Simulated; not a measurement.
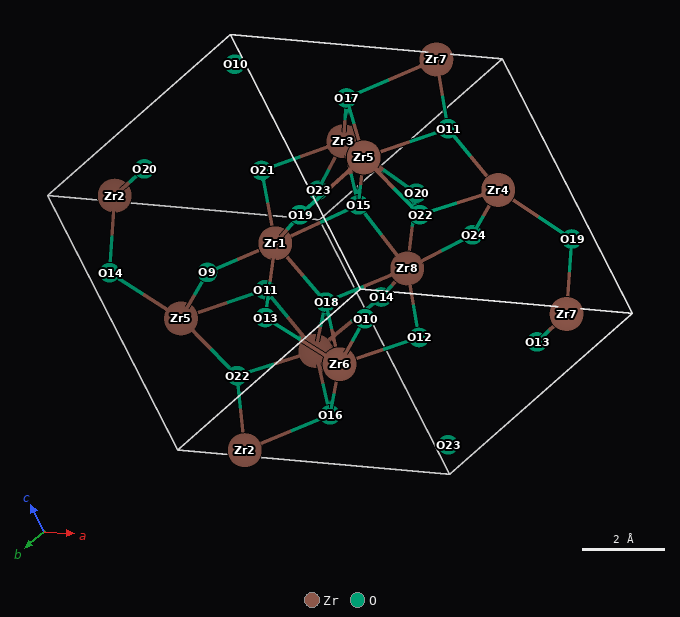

**Figure 1.** The structure as given in the input (ball-and-stick view of the cell of the calculation, seen at an oblique angle; atoms are numbered from 1 in the order of the input). An atom can appear more than once, as a periodic image.

## Geometry relaxation, with input and output: ZrO₂ (part 1 of 2)

ZrO₂ (P1, 24 atoms in the cell), computed with DFT PBE, scalar-relativistic, plane waves, PAW, no spin polarisation.

The structure derives from a Materials Project entry. It belongs to a series of runs on one base structure; here: the perfect supercell shaken and relaxed. Figures and captions count atoms from 1; the log counts them from 0 in places.

Log
```
Engine: dft, aarch64-unknown-linux-gnu
Pseudopotentials: kind: paw
Pseudopotential: Zr, paw, valence charge 12, recommended cutoff 420 eV (normal), Zr.paw
Pseudopotential: O, paw, valence charge 6, recommended cutoff 420 eV (normal), O.paw
Functional definition: PBE
  parameter kappa = 0.804
  parameter beta = 0.06672455060314922
  exchange = pbe_x(kappa = kappa, mu = beta*pi^2/3)
  correlation = pbe_c(beta = beta)
Crystal: 24 atoms, lattice volume = 288.455 Å³
Basis set: ecut = 420 eV, 5661 PW (Γ), exchange–correlation on 96×100×100 points (8 copies of the dense FFT grid, shifted against one another)
Bands: 120, of which v1, the nominal top of the filled ones, is band 96 counted from 1 (95 counted from 0)
Symmetry: 1 space group operations
Space group: P1 (ITA 1), of the structure as read, at distance tolerance 6.6e-5 Å
k-points: 4 of 8 (time reversal used)
Non-local potential: Zr, projectors of the file, l = 0: 3, l = 1: 2, l = 2: 2, l = 3: 2
Non-local potential: O, projectors of the file, l = 0: 2, l = 1: 2, l = 2: 1
PAW form: soft (Blöchl's): semilocal exchange-correlation on the pseudo side does not see the compensation charge
PAW one-centre angular grid: Zr, 590 points (default); XC on 64 Gauss nodes
PAW one-centre angular grid: O, 110 points (default); XC on 64 Gauss nodes
Initial density: superposition of atomic densities (neutral atoms: chi_scale 0, normalization atom), corrected by the library's trained network
Initial wavefunctions: pseudopotential atomic-orbital guess
Functional: x = pbe(κ = 0.804, μ = 0.2195149727645171), c = pbe(β = 0.06672455060314922)
SCF iter   1: F=—  HF=-42591.621130 eV  |F-HF|=—  |Δ(HF+E_count)|=         —  Δρ=3.33e-3  dr2=1.09e-2  ethr=1.77e-3  ⟨swp⟩=5.0  Hψ=1752  notcnv=0  defer=33
preconditioner: auto → Resta (q_TF=auto, 2.549 Å⁻¹)  ε∞=4.1  [insulator: Δε(μ)=3.683 eV  Ē_g=16.601 eV  σ=0.020 eV  W_gap=1.00  n_scr=76 (ndim 8)  ℏωp=29.0 eV  f_vac=0.030  D(μ)=0.00/eV (n_scr^D=0)  ε∞_Penn≈4.1]
SCF iter   2: F=—  HF=-42591.622315 eV  |F-HF|=—  |Δ(HF+E_count)|=   1.18e-3  Δρ=1.75e-3  dr2=2.42e-3  ethr=5.65e-6  ⟨swp⟩=2.0  Hψ=960  notcnv=0  defer=71
SCF iter   3: F=—  HF=-42591.624325 eV  |F-HF|=—  |Δ(HF+E_count)|=   2.01e-3  Δρ=6.92e-4  dr2=7.89e-4  ethr=1.26e-6  ⟨swp⟩=2.0  Hψ=653  notcnv=0  defer=71
SCF iter   4: F=—  HF=-42591.624593 eV  |F-HF|=—  |Δ(HF+E_count)|=   2.68e-4  Δρ=1.10e-4  dr2=2.08e-5  ethr=4.11e-7  ⟨swp⟩=2.0  Hψ=647  notcnv=0  defer=71
iter 5 did not close the SCF: its close was put off for the readings that it lacked (scf_convergence_deferred on its scf_iter line)
SCF iter   5: F=-42591.624610 eV  HF=-42591.624614 eV  |F-HF|=4.46e-6  |Δ(HF+E_count)|=   2.11e-5  Δρ=6.05e-5  dr2=8.44e-6  ethr=1.08e-8  ⟨swp⟩=2.0  Hψ=665  notcnv=0  defer=71
SCF iter   6: F=-42591.624615 eV  HF=-42591.624614 eV  |F-HF|=2.13e-7  |Δ(HF+E_count)|=   1.79e-7  Δρ=1.74e-5  dr2=7.75e-7  ethr=4.39e-9  ⟨swp⟩=9.8  Hψ=1844  notcnv=0
SCF 1 converged in 6 iterations: F = -42591.624615 eV  dr2 = 7.75e-7
  greatest PAW one-centre occupation: 0.995 electrons in one spin orbital (limit 2), on the Zr atom at site 3 (counted from 0), in its partial waves of l = 0
relax step   1: F+E_penalty+E_count = -42591.62461470 eV  Δ(F+E_penalty+E_count) = +0.000e0 eV  max|allowed force component| = 1.520e0 eV/Å  Δτ_max = 0.0000 Å  (6 SCF iters, dr2 threshold 2.25e-5 eV, accepted)
Initial density: handed on by an earlier stage of this run
Initial wavefunctions: those handed on with the density
iter 1 solved again at ethr=1.33e-4 eV; its pass at ethr=3.10e-3 eV (dr2=2.55e-1 eV) is discarded
SCF iter   1: F=—  HF=-42592.067592 eV  |F-HF|=—  |Δ(HF+E_count)|=         —  Δρ=1.16e-2  dr2=2.55e-1  ethr=1.33e-4  ⟨swp⟩=2.0  Hψ=1525  notcnv=0  defer=71
preconditioner: auto → Resta (q_TF=auto, 2.549 Å⁻¹)  ε∞=4.0  [insulator: Δε(μ)=3.842 eV  Ē_g=16.625 eV  σ=0.020 eV  W_gap=1.00  n_scr=76 (ndim 8)  ℏωp=29.0 eV  f_vac=0.030  D(μ)=0.00/eV (n_scr^D=0)  ε∞_Penn≈4.0]
SCF iter   2: F=—  HF=-42592.027222 eV  |F-HF|=—  |Δ(HF+E_count)|=   4.04e-2  Δρ=5.51e-3  dr2=5.29e-2  ethr=1.33e-4  ⟨swp⟩=3.0  Hψ=647  notcnv=0  defer=71
SCF iter   3: F=—  HF=-42592.022474 eV  |F-HF|=—  |Δ(HF+E_count)|=   4.75e-3  Δρ=2.74e-3  dr2=1.40e-2  ethr=2.76e-5  ⟨swp⟩=2.0  Hψ=691  notcnv=0  defer=71
SCF iter   4: F=—  HF=-42592.021633 eV  |F-HF|=—  |Δ(HF+E_count)|=   8.41e-4  Δρ=4.62e-4  dr2=7.78e-4  ethr=7.30e-6  ⟨swp⟩=2.2  Hψ=645  notcnv=0  defer=71
SCF iter   5: F=—  HF=-42592.021797 eV  |F-HF|=—  |Δ(HF+E_count)|=   1.64e-4  Δρ=2.21e-4  dr2=1.23e-4  ethr=4.05e-7  ⟨swp⟩=2.0  Hψ=654  notcnv=0  defer=71
SCF iter   6: F=—  HF=-42592.021799 eV  |F-HF|=—  |Δ(HF+E_count)|=   2.67e-6  Δρ=1.06e-4  dr2=2.87e-5  ethr=5.21e-8  ⟨swp⟩=10.5  Hψ=2369  notcnv=0
SCF iter   7: F=-42592.021804 eV  HF=-42592.021804 eV  |F-HF|=5.34e-7  |Δ(HF+E_count)|=   4.46e-6  Δρ=2.97e-5  dr2=2.68e-6  ethr=1.50e-8  ⟨swp⟩=4.0  Hψ=1398  notcnv=0
SCF 2 converged in 7 iterations: F = -42592.021804 eV  dr2 = 2.68e-6
relax step   2: F+E_penalty+E_count = -42592.02180441 eV  Δ(F+E_penalty+E_count) = -3.972e-1 eV  max|allowed force component| = 8.089e-1 eV/Å  Δτ_max = 0.1280 Å  (7 SCF iters, dr2 threshold 1.00e-4 eV, accepted)
SCF iter   1: F=—  HF=-42592.295244 eV  |F-HF|=—  |Δ(HF+E_count)|=         —  Δρ=8.05e-3  dr2=1.12e-1  ethr=6.41e-4  ⟨swp⟩=4.0  Hψ=962  notcnv=0  defer=71
preconditioner: auto → Resta (q_TF=auto, 2.549 Å⁻¹)  ε∞=4.1  [insulator: Δε(μ)=3.844 eV  Ē_g=16.607 eV  σ=0.020 eV  W_gap=1.00  n_scr=76 (ndim 8)  ℏωp=29.0 eV  f_vac=0.032  D(μ)=0.00/eV (n_scr^D=0)  ε∞_Penn≈4.1]
SCF iter   2: F=—  HF=-42592.273541 eV  |F-HF|=—  |Δ(HF+E_count)|=   2.17e-2  Δρ=4.08e-3  dr2=2.71e-2  ethr=5.82e-5  ⟨swp⟩=3.0  Hψ=813  notcnv=0  defer=71
SCF iter   3: F=—  HF=-42592.271295 eV  |F-HF|=—  |Δ(HF+E_count)|=   2.25e-3  Δρ=1.91e-3  dr2=8.48e-3  ethr=1.41e-5  ⟨swp⟩=2.0  Hψ=715  notcnv=0  defer=71
SCF iter   4: F=—  HF=-42592.269825 eV  |F-HF|=—  |Δ(HF+E_count)|=   1.47e-3  Δρ=3.63e-4  dr2=3.19e-4  ethr=4.42e-6  ⟨swp⟩=2.0  Hψ=629  notcnv=0  defer=71
SCF iter   5: F=-42592.269893 eV  HF=-42592.269893 eV  |F-HF|=4.13e-7  |Δ(HF+E_count)|=   6.75e-5  Δρ=9.60e-5  dr2=2.41e-5  ethr=2.13e-8  ⟨swp⟩=11.5  Hψ=2406  notcnv=0
SCF 3 converged in 5 iterations: F = -42592.269893 eV  dr2 = 2.41e-5
relax step   3: F+E_penalty+E_count = -42592.26989329 eV  Δ(F+E_penalty+E_count) = -2.481e-1 eV  max|allowed force component| = 3.809e-2 eV/Å  Δτ_max = 0.1042 Å  (5 SCF iters, dr2 threshold 4.09e-5 eV, accepted)
iter 1 solved again at ethr=1.25e-8 eV; its pass at ethr=3.10e-3 eV (dr2=2.41e-5 eV) is discarded
SCF iter   1: F=—  HF=-42592.269758 eV  |F-HF|=—  |Δ(HF+E_count)|=         —  Δρ=9.60e-5  dr2=2.41e-5  ethr=1.25e-8  ⟨swp⟩=1.0  Hψ=1136  notcnv=0
preconditioner: auto → Resta (q_TF=auto, 2.549 Å⁻¹)  ε∞=4.1  [insulator: Δε(μ)=3.845 eV  Ē_g=16.594 eV  σ=0.020 eV  W_gap=1.00  n_scr=76 (ndim 8)  ℏωp=29.0 eV  f_vac=0.031  D(μ)=0.00/eV (n_scr^D=0)  ε∞_Penn≈4.1]
SCF iter   2: F=—  HF=-42592.269897 eV  |F-HF|=—  |Δ(HF+E_count)|=   1.39e-4  Δρ=4.96e-5  dr2=7.76e-6  ethr=1.25e-8  ⟨swp⟩=2.0  Hψ=635  notcnv=0
SCF iter   3: F=—  HF=-42592.269900 eV  |F-HF|=—  |Δ(HF+E_count)|=   3.10e-6  Δρ=2.93e-5  dr2=3.01e-6  ethr=4.04e-9  ⟨swp⟩=2.0  Hψ=586  notcnv=0
SCF iter   4: F=-42592.269902 eV  HF=-42592.269902 eV  |F-HF|=1.48e-8  |Δ(HF+E_count)|=   2.39e-6  Δρ=5.31e-6  dr2=7.79e-8  ethr=5.21e-11  ⟨swp⟩=4.8  Hψ=2133  notcnv=0
SCF 4 converged in 4 iterations: F = -42592.269902 eV  dr2 = 7.79e-8
  greatest PAW one-centre occupation: 0.995 electrons in one spin orbital (limit 2), on the Zr atom at site 7 (counted from 0), in its partial waves of l = 0
relax step   4: F+E_penalty+E_count = -42592.26990221 eV  Δ(F+E_penalty+E_count) = -8.929e-6 eV  max|allowed force component| = 3.806e-2 eV/Å  Δτ_max = 0.0000 Å  (4 SCF iters, accepted)
SCF iter   1: F=—  HF=-42592.270834 eV  |F-HF|=—  |Δ(HF+E_count)|=         —  Δρ=5.08e-4  dr2=5.63e-4  ethr=3.46e-6  ⟨swp⟩=2.0  Hψ=865  notcnv=0  defer=71
preconditioner: auto → Resta (q_TF=auto, 2.549 Å⁻¹)  ε∞=4.1  [insulator: Δε(μ)=3.855 eV  Ē_g=16.597 eV  σ=0.020 eV  W_gap=1.00  n_scr=76 (ndim 8)  ℏωp=29.0 eV  f_vac=0.031  D(μ)=0.00/eV (n_scr^D=0)  ε∞_Penn≈4.1]
SCF iter   2: F=—  HF=-42592.270755 eV  |F-HF|=—  |Δ(HF+E_count)|=   7.88e-5  Δρ=2.82e-4  dr2=1.73e-4  ethr=2.93e-7  ⟨swp⟩=1.0  Hψ=552  notcnv=0  defer=71
SCF iter   3: F=—  HF=-42592.270734 eV  |F-HF|=—  |Δ(HF+E_count)|=   2.03e-5  Δρ=1.31e-4  dr2=4.11e-5  ethr=9.02e-8  ⟨swp⟩=2.0  Hψ=623  notcnv=0  defer=71
SCF iter   4: F=—  HF=-42592.270814 eV  |F-HF|=—  |Δ(HF+E_count)|=   7.91e-5  Δρ=2.68e-5  dr2=1.45e-6  ethr=2.14e-8  ⟨swp⟩=2.0  Hψ=632  notcnv=0  defer=71
SCF iter   5: F=—  HF=-42592.270814 eV  |F-HF|=—  |Δ(HF+E_count)|=   4.80e-7  Δρ=6.36e-6  dr2=1.06e-7  ethr=7.56e-10  ⟨swp⟩=2.0  Hψ=631  notcnv=0  defer=71
SCF iter   6: F=-42592.270814 eV  HF=-42592.270814 eV  |F-HF|=2.90e-8  |Δ(HF+E_count)|=   7.11e-8  Δρ=4.45e-6  dr2=5.02e-8  ethr=5.21e-11  ⟨swp⟩=9.0  Hψ=1901  notcnv=0
SCF 5 converged in 6 iterations: F = -42592.270814 eV  dr2 = 5.02e-8
relax step   5: F+E_penalty+E_count = -42592.27081414 eV  Δ(F+E_penalty+E_count) = -9.119e-4 eV  max|allowed force component| = 4.126e-3 eV/Å  Δτ_max = 0.0080 Å  (6 SCF iters, accepted)
```

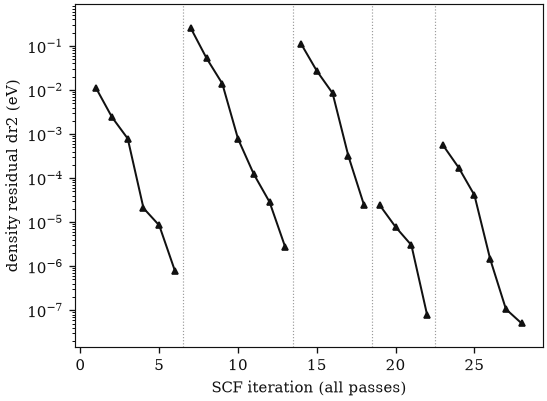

**Figure 2.** Convergence of the self-consistent field: density residual dr2 against the SCF iteration. The dotted lines part the SCF passes of the relaxation: geometry steps, rejected trials and re-solves on a re-selected basis. The 5 passes take 4 to 7 iterations each, 28 in all.

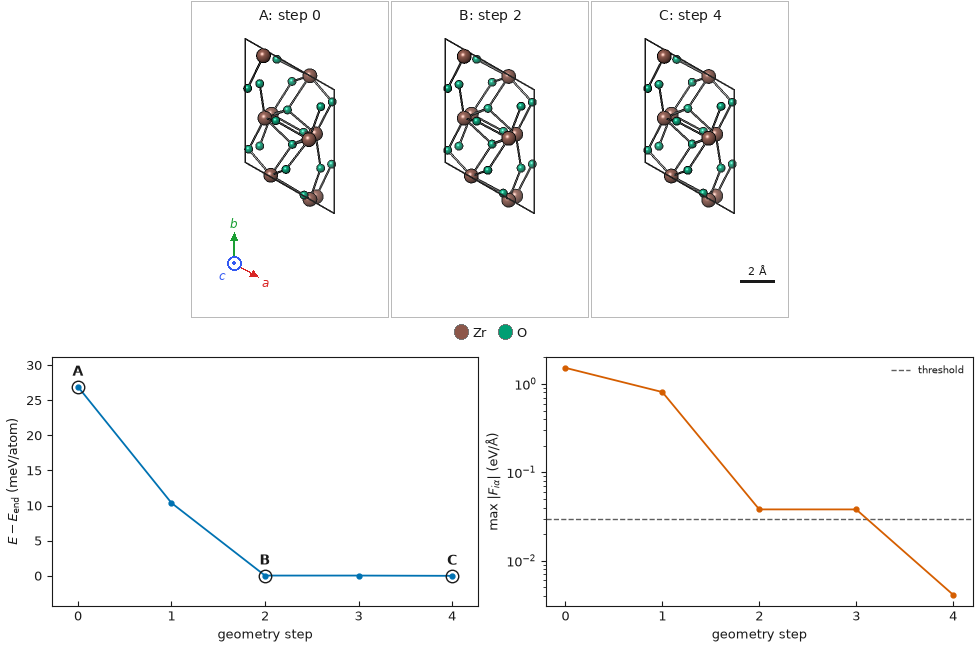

**Figure 3.** Frames of the relaxation (ball-and-stick view of the cell of the calculation, along the c axis) above the curves, on which the letters mark them (the first geometry is step 0 here and step 1 in the log).

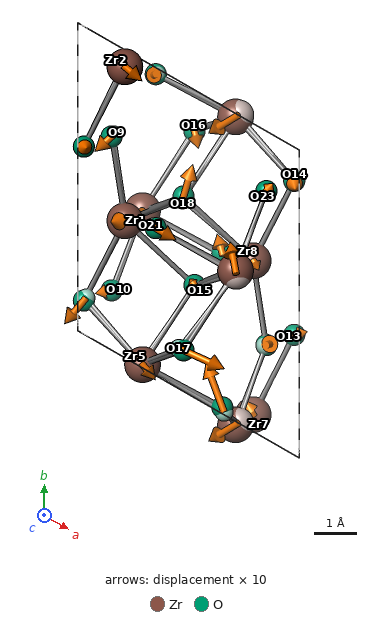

**Figure 4.** Start (faint) and end (solid) with the displacements as orange arrows, magnified 10 times (ball-and-stick view of the cell of the calculation, along the c axis). The largest moves, 0.13 Å, are those of O11 and O17. By element the largest moves are O 0.13 Å, Zr 0.10 Å. The cell doesn't change. Among the contacts that change: Zr7–O17 2.431 → 2.271 Å, Zr4–O18 2.453 → 2.300 Å, Zr5–O11 2.317 → 2.168 Å, Zr1–O24 2.280 → 2.168 Å. Among the angles that change: Zr1–O21–Zr6 150.7° → 145.8°, Zr3–O17–Zr7 94.4° → 99.3°, Zr2–O14–Zr4 128.3° → 132.6°. The space group (tolerance 0.01 Å) goes from P1 (No. 1) to P2_1/c (No. 14). After 4 geometry steps the energy has fallen by 26.9 meV per atom. The largest force component goes from 1.5 to 0.0041 eV/Å. (Atoms are counted from 1 in the order of the input.)

```
SCF converged after 6 iterations
Free energy (F): -42592.270814 eV
Harris-Foulkes:  -42592.270814 eV  (|F-HF|=2.90e-8)
Internal energy: -42592.270814 eV  (E = F + TS)
E sigma→0 (E₀):  -42592.270814 eV
Fermi energy:    12.034308 eV
--- Per-component energies (eV) ---
  E_band       = -796.047320
  E_kinetic    = 5488.237098
  E_local      = -10332.765973  (includes V_loc(G=0)·N_el)
  E_nonlocal   = 1371.001442
  E_hartree    = 3466.373654
  E_xc         = -2490.921444
  E_vxc        = -3055.881742  (∫ρ·V_xc dr)
  E_paw        = -26150.521140  (= ΣΔE_a)
  E_vpaw       = -1199.425154  (= ΣTr[D̂ρ^β])
  E_aug_tail   = 0.039782  (compensation charges beyond the density's cutoff)
  E_ewald      = -13943.714232
  E_smearing   = -0.000000  (= −TS)
  E_closure    = -0.000000  (closes the sum)
  Σ components = -42592.270814   (vs F -42592.270814, Δ=0.00e0)
--- Forces (eV/Å), atoms counted from 1 ---
  atom   1  Zr     0.00065757    -0.00095983     0.00038118
  atom   2  Zr     0.00147456    -0.00412716     0.00065177
  atom   3  Zr     0.00026315     0.00131523    -0.00087835
  atom   4  Zr    -0.00089082    -0.00164090     0.00283145
  atom   5  Zr     0.00149228    -0.00234436    -0.00062780
  atom   6  Zr     0.00061246    -0.00163974     0.00033193
  atom   7  Zr    -0.00137276    -0.00049837    -0.00170072
  atom   8  Zr    -0.00112009     0.00273459     0.00166554
  atom   9  O      0.00110138    -0.00259959     0.00086016
  atom  10  O     -0.00192572     0.00040650     0.00110318
  atom  11  O     -0.00012222     0.00281183     0.00031224
  atom  12  O      0.00068453     0.00046790     0.00075431
  atom  13  O     -0.00089112    -0.00051588    -0.00087081
  atom  14  O     -0.00165118     0.00115713    -0.00287250
  atom  15  O     -0.00053121     0.00349613     0.00072269
  atom  16  O      0.00060365     0.00063236     0.00309380
  atom  17  O      0.00038483    -0.00291710    -0.00004394
  atom  18  O     -0.00128401     0.00053915    -0.00139030
  atom  19  O      0.00004534     0.00034082    -0.00063106
  atom  20  O      0.00004121    -0.00102635    -0.00050802
  atom  21  O      0.00050719    -0.00016014     0.00085521
  atom  22  O      0.00045892    -0.00051481    -0.00066965
  atom  23  O     -0.00094563     0.00379654    -0.00145488
  atom  24  O      0.00240007     0.00121257    -0.00191385
  max |Σ_I F_I| component: 3.35e-5 eV/Å
--- Band table (eV) ---
  k-point 0: bands = ["-37.4440", "-37.4414", "-37.4411", "-37.4286", "-37.4203", "-37.4077", "-37.4074", "-37.4048", "-15.9237", "-15.9035", "-15.9034", "-15.8422", "-15.8002", "-15.7925", "-15.7924", "-15.7901", "-15.7292", "-15.7088", "-15.7070", "-15.7069", "-15.5383", "-15.4963", "-15.4910", "-15.4908", "-15.4397", "-15.4396", "-15.4089", "-15.4029", "-15.3791", "-15.3565", "-15.3561", "-15.3558", "-6.6132", "-6.5476", "-6.5474", "-6.4418", "-6.1995", "-6.1429", "-6.1247", "-6.1245", "-5.8106", "-5.8104", "-5.8010", "-5.7019", "-5.6332", "-5.6086", "-5.5870", "-5.5870", "5.6656", "5.6657", "5.7806", "5.7882", "6.0635", "6.1285", "6.1874", "6.1875", "6.2503", "6.4146", "6.4147", "6.4837", "6.6068", "6.7017", "6.7018", "7.0192", "7.1747", "7.1750", "7.2215", "7.2851", "7.4178", "7.5631", "7.5632", "7.6037", "7.9067", "7.9760", "8.1641", "8.1642", "8.3271", "8.3311", "8.3313", "8.4634", "8.5021", "8.8464", "8.8465", "8.8848", "8.9711", "9.0995", "9.0997", "9.2320", "9.3055", "9.3391", "9.3393", "9.4381", "9.5582", "9.5583", "9.6169", "9.7497", "14.0653", "14.1719", "14.4319", "14.4322", "14.7670", "14.8150", "14.8150", "14.8431", "15.2794", "15.4107", "15.4596", "15.4599", "15.6037", "15.6040", "15.6795", "15.8731", "15.8735", "15.9165", "15.9577", "16.3735", "16.8293", "16.9357", "16.9360", "16.9821"]
  k-point 1: bands = ["-37.4554", "-37.4412", "-37.4287", "-37.4255", "-37.4202", "-37.4112", "-37.4074", "-37.4056", "-15.9723", "-15.9576", "-15.9158", "-15.8959", "-15.8821", "-15.8692", "-15.8047", "-15.7653", "-15.6780", "-15.6768", "-15.5937", "-15.5779", "-15.5465", "-15.5069", "-15.4811", "-15.4650", "-15.4434", "-15.4272", "-15.4139", "-15.3996", "-15.3953", "-15.3776", "-15.3465", "-15.3361", "-6.9441", "-6.7164", "-6.3385", "-6.3236", "-6.2933", "-6.2491", "-6.1669", "-6.1540", "-5.8003", "-5.7634", "-5.7138", "-5.6995", "-5.5933", "-5.5583", "-5.4899", "-5.4616", "5.6468", "5.7183", "5.7773", "5.8056", "5.8166", "5.9733", "5.9743", "6.1073", "6.2192", "6.3244", "6.4489", "6.4662", "6.6312", "6.7857", "6.8476", "6.8921", "6.9844", "7.0564", "7.3288", "7.5313", "7.6314", "7.6828", "7.7427", "7.7909", "7.9746", "8.1236", "8.1737", "8.2351", "8.2891", "8.3001", "8.5237", "8.5375", "8.6186", "8.6863", "8.8093", "8.8109", "8.8366", "8.8751", "9.0121", "9.1574", "9.1605", "9.3578", "9.3739", "9.4634", "9.5004", "9.7107", "9.8123", "9.8251", "13.9618", "14.3722", "14.3908", "14.5045", "14.5511", "14.6960", "14.8730", "14.9941", "15.0702", "15.2217", "15.2813", "15.4339", "15.5380", "15.6559", "15.6838", "15.8395", "15.9774", "15.9784", "16.2140", "16.2196", "16.4715", "16.7390", "16.8037", "16.9729"]
```

Run time: the PBE relaxation behind this (24 atoms in its input) needed 23 s of wall time on 8 threads of Arm Neoverse V1, with a peak memory of 0.95 GiB. Launch command: `dft run input.yaml --threads 8 --pin off --max-ram 16384MiB --backend cpu --events-out ev --progress --plain --runs-dir out`. The host was shared, so the time is rough. The program was a development build.
